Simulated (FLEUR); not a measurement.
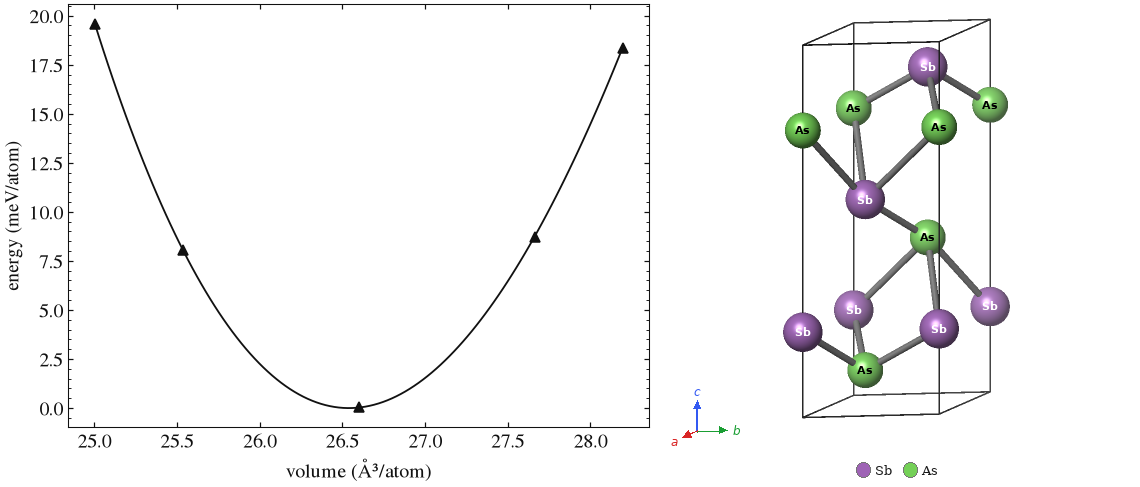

Plotted: energy against volume for SbAs, space group R3m (No. 160). The conventional cell is drawn beside the plot.

The given structure:
```xyz
2
Lattice="2.0327 1.1736 3.7166 -2.0327 1.1736 3.7166 0.0000 -2.3472 3.7166" Properties=species:S:1:pos:R:3 pbc="T T T"
Sb    0.0000    0.0000    8.5954
As    0.0000    0.0000    2.5544
```

Calculation (FLEUR MaX-R8.1 (later development tree)): all-electron LAPW DFT, no spin polarisation; energies at scaled volumes of the given cell, shape and fractions fixed, counted from the fit's minimum, third-order Birch-Murnaghan fit. Level: r2SCAN.

k mesh 8×8×8; occupations Fermi–Dirac; smearing width 0.05 eV; potentials all electron; program settings basis FLAPW, kmax 4.36 1/bohr.

This calculation gives: equilibrium volume 26.54 Å³/atom and bulk modulus 63.5 GPa.

Now the level changes from r2SCAN to PBEsol. Predict the effect.

The equilibrium volume falls from 26.54 to 25.88 Å³/atom (−2.5 %) and the bulk modulus rises from 63.5 to 65.9 GPa (+3.8 %).

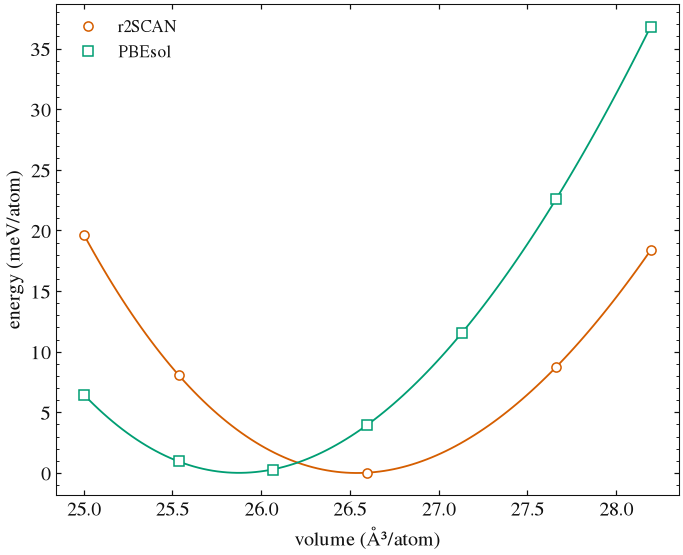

The two results together.

For both, limits of the calculation: shape and atomic fractions are frozen while scaling, which makes layered, chain and framework solids too stiff.

V0 and the bulk modulus come from third-order Birch–Murnaghan fits.
